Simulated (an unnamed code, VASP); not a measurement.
**Cross-check of YPt3 between VASP and the unnamed code**

Aim: how closely do two programs agree when they are given the same cell, functional and k mesh?

Method: plane waves, with VASP 6.6.1 beside it; relaxation of cell and atoms at PBEsol, in the unnamed code.

**1. The structure**

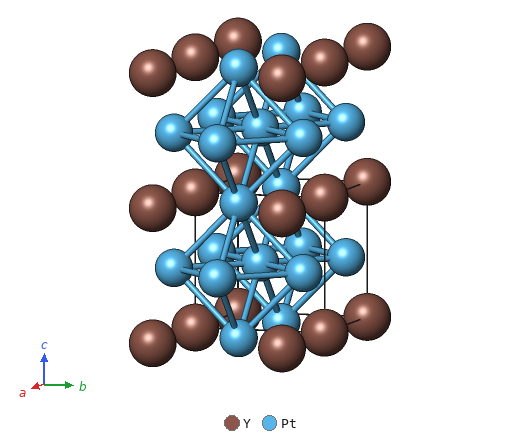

The starting structure, seen slightly off an axis (yttrium brown, platinum blue). 2×1×2 cells are drawn. Some periodic images of atoms are drawn too.

**2. The unnamed code: relaxation of cell and atoms, PBEsol**

The unnamed code runs on its default PAW (the set named soft_2) files.

The relaxed volume is the usual yardstick between codes: its relative difference is about their pressure difference at one cell divided by the bulk modulus.

input.yaml reads:

```yaml
crystal:
  lattice:
    - [4.069, 0.0, 0.0]
    - [0.0, 4.069, 0.0]
    - [0.0, 0.0, 4.069]
  atoms:
    - { symbol: "Y", position: [0.0, 0.0, 0.0] }
    - { symbol: Pt, position: [0.0, 0.5, 0.5] }
    - { symbol: Pt, position: [0.5, 0.0, 0.5] }
    - { symbol: Pt, position: [0.5, 0.5, 0.0] }
hamiltonian:
  xc: pbesol
  pseudopotentials: { kind: paw }
kpoints:
  mp_grid: { grid: [7, 7, 7] }
scf:
  occupations: { method: fermi_dirac, width: 0.05 }
relax:
  f_tol: 0.01
  max_steps: 60
  cell: { stress_tol: 0.05 }
output:
  forces: true
  stress: true
```

Run with:

```
dft run input.yaml --threads 4 --pin off --max-ram 9216MiB --backend cpu --events-out ev --progress --plain --runs-dir out
```

Numbers of over 12 decimals in the logs are rounded to 6 here.

Output:

```text
Engine: dft, aarch64-unknown-linux-gnu
Pseudopotentials: kind: paw
Pseudopotential: Y, paw, valence charge 11, recommended cutoff 420 eV (normal), Y.paw
Pseudopotential: Pt, paw, valence charge 18, recommended cutoff 420 eV (normal), Pt.paw
Functional definition: PBEsol
  exchange = pbesol_x
  correlation = pbesol_c
Crystal: 4 atoms, lattice volume = 67.369 Å³
Basis set: ecut = 420 eV, 1357 PW (Γ), exchange–correlation on 60×60×60 points (8 copies of the dense FFT grid, shifted against one another)
Bands: 39, of which v1, the nominal top of the filled ones, is band 33 counted from 1 (32 counted from 0)
Symmetry: 48 space group operations
Space group: Pm-3m (ITA 221), of the structure as read, at distance tolerance 4.1e-5 Å
k-points: 20 of 343
Non-local potential: Y, projectors of the file, l = 0: 3, l = 1: 2, l = 2: 2, l = 3: 1
Non-local potential: Pt, projectors of the file, l = 0: 3, l = 1: 2, l = 2: 2, l = 3: 1
PAW form: soft (Blöchl's): semilocal exchange-correlation on the pseudo side does not see the compensation charge
PAW frozen core: Y, regenerated for the run's functional, and the local potential with it (the file was generated under x = pbe(κ = 0.804, μ = 0.219515), c = pbe(β = 0.066725))
PAW frozen core: Pt, regenerated for the run's functional, and the local potential with it (the file was generated under x = pbe(κ = 0.804, μ = 0.219515), c = pbe(β = 0.066725))
PAW one-centre angular grid: Y, 590 points (default); XC on 64 Gauss nodes
PAW one-centre angular grid: Pt, 590 points (default); XC on 64 Gauss nodes
Initial density: superposition of atomic densities (neutral atoms: chi_scale 0, normalization atom), corrected by the library's trained network
Initial wavefunctions: pseudopotential atomic-orbital guess
Functional: x = pbesol(κ = 0.804, μ = 0.123457), c = pbesol(β = 0.046)
SCF iter   1: F=—  HF=-40950.490834 eV  |F-HF|=—  |Δ(HF+E_count)|=         —  Δρ=8.41e-3  dr2=6.16e-2  ethr=1.77e-3  ⟨swp⟩=5.8  Hψ=2652  notcnv=0
preconditioner: auto → Kerker (q_TF=auto, 2.712 Å⁻¹)  [metal: Δε(μ)=0.001 eV  Ē_g=9.597 eV  σ=0.050 eV  W_gap=0.01  n_scr=26 (ndim 8)  ℏωp=28.3 eV  f_vac=0.000  D(μ)=4.37/eV (n_scr^D=32)]
SCF iter   2: F=—  HF=-40950.484453 eV  |F-HF|=—  |Δ(HF+E_count)|=   6.38e-3  Δρ=3.93e-3  dr2=1.45e-2  ethr=9.47e-5  ⟨swp⟩=1.2  Hψ=961  notcnv=0
SCF iter   3: F=—  HF=-40950.482237 eV  |F-HF|=—  |Δ(HF+E_count)|=   2.22e-3  Δρ=7.21e-4  dr2=4.67e-4  ethr=2.23e-5  ⟨swp⟩=2.2  Hψ=958  notcnv=0
SCF iter   4: F=—  HF=-40950.482149 eV  |F-HF|=—  |Δ(HF+E_count)|=   8.78e-5  Δρ=1.56e-4  dr2=4.10e-5  ethr=7.18e-7  ⟨swp⟩=2.6  Hψ=1041  notcnv=0
SCF iter   5: F=—  HF=-40950.482144 eV  |F-HF|=—  |Δ(HF+E_count)|=   5.04e-6  Δρ=4.18e-5  dr2=1.34e-6  ethr=6.31e-8  ⟨swp⟩=2.0  Hψ=1016  notcnv=0
SCF iter   6: F=-40950.482143 eV  HF=-40950.482143 eV  |F-HF|=3.70e-8  |Δ(HF+E_count)|=   4.69e-7  Δρ=9.65e-6  dr2=6.46e-8  ethr=1.54e-10  ⟨swp⟩=4.3  Hψ=2573  notcnv=0
SCF 1 converged in 6 iterations: F = -40950.482143 eV  dr2 = 6.46e-8
  greatest PAW one-centre occupation: 1.000 electrons in one spin orbital (limit 2), on the Pt atom at site 3 (counted from 0), in its partial waves of l = 0
relax step   1: F+E_penalty+E_count = -40950.48214335 eV  Δ(F+E_penalty+E_count) = +0.000e0 eV  max|allowed force component| = 7.783e-29 eV/Å  Δτ_max = 0.0000 Å  P = -0.897 GPa  Ω = 67.369 Å³  (6 SCF iters, dr2 threshold 1.00e-7 eV, accepted)
[...]
relax step   2: F+E_penalty+E_count = -40950.47789902 eV  Δ(F+E_penalty+E_count) = +4.244e-3 eV  max|allowed force component| = 3.898e-29 eV/Å  Δτ_max = 0.0000 Å  P = +2.294 GPa  Ω = 66.294 Å³  energy of the carried Pulay correction = +2.749e-4 eV  (6 SCF iters, dr2 threshold 4.00e-7 eV, rejected (line search))
[...]
relax step   3: F+E_penalty+E_count = -40950.48310055 eV  Δ(F+E_penalty+E_count) = -9.572e-4 eV  max|allowed force component| = 1.440e-29 eV/Å  Δτ_max = 0.0000 Å  P = -0.021 GPa  Ω = 67.064 Å³  energy of the carried Pulay correction = +7.769e-5 eV  (8 SCF iters, accepted)
[...]
relax step   4: F+E_penalty+E_count = -40950.48300238 eV  Δ(F+E_penalty+E_count) = +9.818e-5 eV  max|allowed force component| = 3.793e-29 eV/Å  Δτ_max = 0.0000 Å  P = -0.019 GPa  Ω = 67.064 Å³  stress off target by 1.90e-2 GPa  SCF on the basis re-selected at this cell (its energy is not comparable with the rows above)  (8 SCF iters)
basis re-selected at this cell: Δ(F+E_penalty+E_count) = +9.818e-5 eV, ΔP = +0.002 GPa vs the last step (what re-selecting the basis moved, of the pressure what is left beyond the Pulay correction that the steps carried, after the strain that the cell walked since its last selection, with what the two solves' SCF thresholds leave and, on support functions, any second-order correction that the steps lacked; it is no m [...]
SCF converged after 8 iterations
Free energy (F): -40950.483002 eV
Harris-Foulkes:  -40950.483002 eV  (|F-HF|=0.00e0)
Internal energy: -40950.449101 eV  (E = F + TS)
E sigma→0 (E₀):  -40950.466052 eV
Entropy (-TS):   -0.033901 eV (-8.475 meV/atom)
Fermi energy:    19.887948 eV
--- Per-component energies (eV) ---
  E_band       = -548.140375
  E_kinetic    = 2226.953013
  E_local      = -5464.426319  (includes V_loc(G=0)·N_el)
  E_nonlocal   = 659.828721
  E_hartree    = 2035.271576
  E_xc         = -956.999927
  E_vxc        = -1111.022390  (∫ρ·V_xc dr)
  E_paw        = -30723.299391  (= ΣΔE_a)
  E_vpaw       = -930.017169  (= ΣTr[D̂ρ^β])
  E_aug_tail   = 0.000618  (compensation charges beyond the density's cutoff)
  E_ewald      = -8728.787106
  E_core_change = 1.009716  (= ΣΔE_core)
  E_smearing   = -0.033901  (= −TS)
  E_closure    = -0.000000  (closes the sum)
  Σ components = -40950.483002   (vs F -40950.483002, Δ=0.00e0)
--- Forces (eV/Å), atoms counted from 1 ---
  atom   1  Y      0.00000000    -0.00000000    -0.00000000
  atom   2  Pt     0.00000000     0.00000000    -0.00000000
  atom   3  Pt    -0.00000000    -0.00000000     0.00000000
  atom   4  Pt     0.00000000     0.00000000     0.00000000
  max |Σ_I F_I| component: 3.58e-29 eV/Å
--- Stress (GPa, compression-positive) ---
       -0.019048       0.000000      -0.000000
        0.000000      -0.019048      -0.000000
       -0.000000      -0.000000      -0.019048
  P = ⅓ Tr σ = -0.0190 GPa (-0.190 kbar)
--- Relaxed structure (3 steps of the walk, 2 accepted, 1 SCFs on fresh bases) ---
  F+E_penalty+E_count = -40950.48300238 eV   max|allowed force component| = 3.793e-29 eV/Å   (the final SCF, on the basis selected at the relaxed cell)
  cell:  # Å, volume = 67.0637 Å³
    - [4.062834, 0, 0]
    - [0, 4.062834, 0.0]
    - [0, 0.0, 4.062834]
  atoms:
    - { symbol: Y, position: [0, 0, 0] }
    - { symbol: Pt, position: [0, 0.5, 0.5] }
    - { symbol: Pt, position: [0.5, 0, 0.5] }
    - { symbol: Pt, position: [0.5, 0.5, 0] }
```

Wall time 3 s (4 threads of Arm Neoverse V2, shared host); peak memory 0.39 GiB; 9.1 s of CPU time.

**3. VASP: relaxation of cell and atoms, PBEsol**

The same cell, functional, mesh and smearing now go to VASP, with its own data sets and cutoff.

Lines of VASP's logs that name or quote its potential files are left out.

INCAR reads:

```
SYSTEM = YPt3
PREC = Accurate
ENCUT = 520
EDIFF = 1E-06
NELM = 100
ISMEAR = -1
SIGMA = 0.05
LREAL = .FALSE.
ALGO = Normal
GGA = PS
NBANDS = 26
LORBIT = 11
LWAVE = .FALSE.
LCHARG = .FALSE.
KPAR = 2
IBRION = 2
NSW = 60
ISIF = 3
EDIFFG = -0.01
```

POSCAR reads:

```
YPt3
1.0
    4.0690000000      0.0000000000      0.0000000000
    0.0000000000      4.0690000000      0.0000000000
    0.0000000000      0.0000000000      4.0690000000
Y Pt
1 3
Direct
    0.0000000000      0.0000000000      0.0000000000
    0.0000000000      0.5000000000      0.5000000000
    0.5000000000      0.0000000000      0.5000000000
    0.5000000000      0.5000000000      0.0000000000
```

KPOINTS reads:

```
Automatic mesh
0
Gamma
7 7 7
0 0 0
```

Potentials, in the order of the species: Y_sv and Pt (PBE family, release 64).

Run with:

```
mpirun -np 2 vasp_std
```

Output:

```text
[banner, memory and clock lines left out]
running    2 mpi-ranks, on    1 nodes
 distrk:  each k-point on    1 cores,    2 groups
 distr:  one band on    1 cores,    1 groups

 POSCAR found type information on POSCAR Y Pt
 POSCAR found :  2 types and       4 ions
|                                                                             |
|               ----> ADVICE to this user running VASP <----                  |
|                                                                             |
|     You enforced a specific xc type in the INCAR file but a different       |
|     [... a line on the potential file left out ...]
|     I HOPE YOU KNOW WHAT YOU ARE DOING!                                     |
|                                                                             |

 LDA part: xc-table for (Slater+PW92), standard interpolation
 POSCAR, INCAR and KPOINTS ok, starting setup
 FFT: planning ... GRIDC
 FFT: planning ... GRID_SOFT
 FFT: planning ... GRID
 WAVECAR not read
 entering main loop
       N       E                     dE             d eps       ncg     rms          rms(c)
DAV:   1     0.237102751084E+03    0.23710E+03   -0.21154E+04  1040   0.153E+03
DAV:   2    -0.234212419554E+02   -0.26052E+03   -0.25371E+03  1220   0.341E+02
DAV:   3    -0.332948092037E+02   -0.98736E+01   -0.97338E+01  1382   0.554E+01
DAV:   4    -0.335149590998E+02   -0.22015E+00   -0.21975E+00  1316   0.755E+00
DAV:   5    -0.335223029996E+02   -0.73439E-02   -0.73407E-02  1316   0.111E+00    0.536E+01
DAV:   6    -0.319299306898E+02    0.15924E+01   -0.74263E+00  1210   0.154E+01    0.222E+01
DAV:   7    -0.317345848974E+02    0.19535E+00   -0.11283E+00  1094   0.571E+00    0.145E+01
DAV:   8    -0.316733823372E+02    0.61203E-01   -0.44388E-01  1208   0.408E+00    0.174E+00
DAV:   9    -0.316690403703E+02    0.43420E-02   -0.44312E-02  1128   0.136E+00    0.473E-01
DAV:  10    -0.316671268468E+02    0.19135E-02   -0.82834E-03  1168   0.493E-01    0.210E-01
DAV:  11    -0.316671471024E+02   -0.20256E-04   -0.66745E-04  1100   0.149E-01    0.191E-01
DAV:  12    -0.316671058986E+02    0.41204E-04   -0.21576E-04  1102   0.869E-02    0.341E-02
DAV:  13    -0.316671062754E+02   -0.37688E-06   -0.12823E-05  1150   0.224E-02    0.461E-02
DAV:  14    -0.316671052649E+02    0.10106E-05   -0.13969E-06   824   0.724E-03    0.420E-03
DAV:  15    -0.316671053980E+02   -0.13313E-06   -0.37650E-07   562   0.389E-03
   1 F= -.31667105E+02 E0= -.31649984E+02  d E =-.316671E+02
 curvature:   0.00 expect dE= 0.000E+00 dE for cont linesearch  0.000E+00
 trial: gam= 0.00000 g(F)=  0.000E+00 g(S)=  0.889E-02 ort = 0.000E+00 (trialstep = 0.100E+01)
 search vector abs. value=  0.889E-02
 bond charge predicted
       N       E                     dE             d eps       ncg     rms          rms(c)
DAV:   1    -0.318119539173E+02   -0.14485E+00   -0.25374E+00  1040   0.115E+01    0.474E+00
DAV:   2    -0.316904921731E+02    0.12146E+00   -0.84083E-01  1208   0.544E+00    0.226E+00
DAV:   3    -0.316649047716E+02    0.25587E-01   -0.71724E-02  1156   0.156E+00    0.553E-01
DAV:   4    -0.316618294315E+02    0.30753E-02   -0.42807E-02  1466   0.907E-01    0.799E-01
DAV:   5    -0.316618919070E+02   -0.62476E-04   -0.15714E-03  1200   0.191E-01    0.675E-01
DAV:   6    -0.316625879800E+02   -0.69607E-03   -0.38579E-04  1236   0.123E-01    0.311E-01
DAV:   7    -0.316627551178E+02   -0.16714E-03   -0.44475E-04  1352   0.119E-01    0.495E-02
DAV:   8    -0.316627443092E+02    0.10809E-04   -0.35530E-05  1224   0.399E-02    0.244E-02
DAV:   9    -0.316627507746E+02   -0.64654E-05   -0.75754E-06  1408   0.943E-03    0.195E-02
DAV:  10    -0.316627520161E+02   -0.12416E-05   -0.14995E-06   814   0.889E-03    0.481E-03
DAV:  11    -0.316627520614E+02   -0.45305E-07   -0.10012E-07   534   0.193E-03
   2 F= -.31662752E+02 E0= -.31646056E+02  d E =0.435334E-02
 trial-energy change:    0.004353  1 .order    0.004473   -0.008887    0.017832
 step:   0.3386(harm=  0.3326)  dis= 0.00000  next Energy=   -31.668615 (dE=-0.151E-02)
 bond charge predicted
       N       E                     dE             d eps       ncg     rms          rms(c)
DAV:   1    -0.317322583698E+02   -0.69506E-01   -0.11420E+00  1040   0.763E+00    0.286E+00
DAV:   2    -0.316809342676E+02    0.51324E-01   -0.41622E-01  1228   0.358E+00    0.156E+00
DAV:   3    -0.316696533596E+02    0.11281E-01   -0.33210E-02  1186   0.106E+00    0.436E-01
DAV:   4    -0.316680728905E+02    0.15805E-02   -0.15629E-02  1444   0.561E-01    0.455E-01
DAV:   5    -0.316683834222E+02   -0.31053E-03   -0.98127E-04  1164   0.191E-01    0.248E-01
DAV:   6    -0.316686094934E+02   -0.22607E-03   -0.78278E-04  1658   0.113E-01    0.646E-02
DAV:   7    -0.316686054612E+02    0.40322E-05   -0.27549E-05  1188   0.316E-02    0.309E-02
DAV:   8    -0.316686127388E+02   -0.72777E-05   -0.12724E-05  1500   0.176E-02    0.186E-02
DAV:   9    -0.316686122919E+02    0.44695E-06   -0.11655E-06   760   0.658E-03
   3 F= -.31668612E+02 E0= -.31651633E+02  d E =-.150689E-02
 curvature:  -0.17 expect dE=-0.863E-08 dE for cont linesearch -0.863E-08
 trial: gam=-0.00241 g(F)=  0.539E-65 g(S)=  0.519E-07 ort = 0.215E-04 (trialstep = 0.868E+00)
 search vector abs. value=  0.100E-09
 reached required accuracy - stopping structural energy minimisation
```

From OUTCAR (step 3):

```text
ion  position               nearest neighbor table
   1  0.000  0.000  0.000-   2 2.88   3 2.88   4 2.88   2 2.88   3 2.88   2 2.88   4 2.88   2 2.88
                             3 2.88   4 2.88   3 2.88   4 2.88
   2  0.000  0.500  0.500-   1 2.88   3 2.88   4 2.88   1 2.88   4 2.88   1 2.88   3 2.88   1 2.88
                             3 2.88   4 2.88   4 2.88   3 2.88
   3  0.500  0.000  0.500-   1 2.88   2 2.88   4 2.88   1 2.88   4 2.88   2 2.88   4 2.88   4 2.88
                             1 2.88   2 2.88   1 2.88   2 2.88
   4  0.500  0.500  0.000-   1 2.88   2 2.88   3 2.88   2 2.88   3 2.88   1 2.88   3 2.88   3 2.88
                             1 2.88   2 2.88   2 2.88   1 2.88

  LATTYP: Found a simple cubic cell.
 ALAT       =     4.0690000000

 Subroutine GETGRP returns: Found 48 space group operations
 (whereof 48 operations were pure point group operations)

The static configuration has the point symmetry O_h .

 Found     20 irreducible k-points:

   k-points           NKPTS =     20   k-points in BZ     NKDIM =     20   number of bands    NBANDS=     26

   dimension x,y,z NGX =    30 NGY =   30 NGZ =   30
   dimension x,y,z NGXF=    60 NGYF=   60 NGZF=   60

   ENCUT  =  520.0 eV  38.22 Ry    6.18 a.u.   7.57  7.57  7.57*2*pi/ulx,y,z

   NELECT =      41.0000    total number of electrons

 k-points in reciprocal lattice and weights: Automatic mesh
   0.00000000  0.00000000  0.00000000       0.003
   0.14285714  0.00000000  0.00000000       0.017
   0.28571429  0.00000000  0.00000000       0.017
   0.42857143  0.00000000  0.00000000       0.017
   0.14285714  0.14285714  0.00000000       0.035
   0.28571429  0.14285714  0.00000000       0.070
   0.42857143  0.14285714  0.00000000       0.070
   0.28571429  0.28571429  0.00000000       0.035
   0.42857143  0.28571429  0.00000000       0.070
[...]
0.42857143  0.42857143  0.28571429       0.070
   0.42857143  0.42857143  0.42857143       0.023

 average (electrostatic) potential at core
       1 -30.2740       2 -64.8127       3 -64.8127       4 -64.8127

 E-fermi :   8.6253

 k-point     1 :       0.0000    0.0000    0.0000
  band No.  band energies     occupation
    ...
     13       6.0334      2.00000
     14       6.0334      2.00000
     15       7.6844      2.00000
     16       7.6844      2.00000
     17       8.5753      1.46263
     18       9.0467      0.00044
     19       9.0467      0.00044
     20       9.0467      0.00044
     21      11.5280      0.00000
     22      11.5280      0.00000
    ...

 k-point     2 :       0.1429    0.0000    0.0000
  band No.  band energies     occupation
    ...
     15       7.5035      2.00000
     16       7.6962      2.00000
     17       8.3490      1.99207
     18       8.3490      1.99207
     19       8.3700      1.98795
     20       9.0474      0.00043
     21       9.9759      0.00000
     22      11.7997      0.00000
     23      11.7997      0.00000
     24      12.6684      0.00000
    ...

 k-point     3 :       0.2857    0.0000    0.0000
  band No.  band energies     occupation
    ...
     16       7.1820      2.00000
     17       7.1820      2.00000
     18       7.5622      2.00000
     19       7.9147      2.00000
     20       7.9333      2.00000
     21       9.0487      0.00042
     22      11.5446      0.00000
     23      11.5446      0.00000
     24      12.4289      0.00000
     25      13.4497      0.00000
    ...

  Total       -0.0011975     -0.0011975     -0.0011975      0.0000000      0.0000000      0.0000000
  in kB       -0.0286522     -0.0286522     -0.0286522      0.0000000      0.0000000      0.0000000
  external PRESSURE =      -0.0286522 kB  Pullay stress =       0.0000000 kB

  energy-cutoff  :      520.00
  volume of cell :       66.96
      direct lattice vectors                 reciprocal lattice vectors
     4.060764527  0.000000000  0.000000000     0.246259046 -0.000000000  0.000000000
     0.000000000  4.060764527 -0.000000000     0.000000000  0.246259046 -0.000000000
    -0.000000000  0.000000000  4.060764527    -0.000000000  0.000000000  0.246259046

 POSITION                                       TOTAL-FORCE (eV/Angst)
 -----------------------------------------------------------------------------------
      0.00000      0.00000      0.00000        -0.000000     -0.000000      0.000000
      0.00000      2.03038      2.03038         0.000000      0.000000      0.000000
      2.03038      0.00000      2.03038        -0.000000      0.000000      0.000000
      2.03038      2.03038      0.00000        -0.000000     -0.000000      0.000000
 -----------------------------------------------------------------------------------
    total drift:                                0.000000      0.000000     -0.000000

  FREE ENERGIE OF THE ION-ELECTRON SYSTEM (eV)
  ---------------------------------------------------
  free  energy   TOTEN  =       -31.6686122919 eV

  energy  without entropy=      -31.6346529197  energy(sigma->0) =      -31.65163261

 reached required accuracy - stopping structural energy minimisation

 total charge
# of ion       s       p       d       f       tot
--------------------------------------------------
    1        2.268   6.542   1.230   0.115  10.156
    2        0.684   0.521   8.092   0.000   9.297
    3        0.684   0.521   8.092   0.000   9.297
    4        0.684   0.521   8.092   0.000   9.297
--------------------------------------------------
tot          4.320   8.106  25.507   0.115  38.047

[... 3 further parts left out ...]
```

**4. Differences**

Known differences besides the PAW data sets themselves: both relaxations stop at a tolerance, which leaves soft axes loose, and VASP keeps its plane-wave basis; the data sets hold 65 valence electrons in the unnamed code (default PAW (the set named soft_2) files) and 41 in VASP; the cutoff is 420 eV in the unnamed code and 520 eV in VASP; the unnamed code makes its cores anew for this functional, VASP keeps those of its PBE data sets; VASP leaves aspherical gradient terms in its spheres out (LASPH is not set), the unnamed code keeps them; the unnamed code adds a Pulay correction to the stress that steers its cell, VASP none. Total energies have different zeros and are not compared.

Compared:

```
                                         quantity  unnamed  VASP  difference
                                      volume (Å³)   67.06  66.96     +0.15 %
edge a after relaxation, in the typed setting (Å)   4.063  4.061     +0.05 %
```

The walks stopped with -0.02 GPa left in the unnamed code and 0.00 GPa in VASP; each walk ends within a tolerance, so the volume difference is uncertain by about these residues over the bulk modulus, most in soft cells.

**5. What came out**

* difference in volume (relaxation of cell and atoms, PBEsol): 0.15 %

**Reading.** The difference in volume is 0.15 % (relaxation of cell and atoms, PBEsol), within the 1.2 % picked in this series as the mark of a large difference, as far as the stopping tolerances let one tell. How closely two codes agree says nothing of how well the functional describes the real material.

[Lines on the potential files, build, host, timing and source positions are cut from VASP's logs without a mark.]

[Logs are printed without paths, hosts, clocks, repeated set-up lines and the standing remarks that a program may print on its own settings, such as how far it seeks lower states.]

[Hosts, paths, dates, database ids (printed as entryN), source tags and the programs' standing remarks are cut or masked in the printed files.]
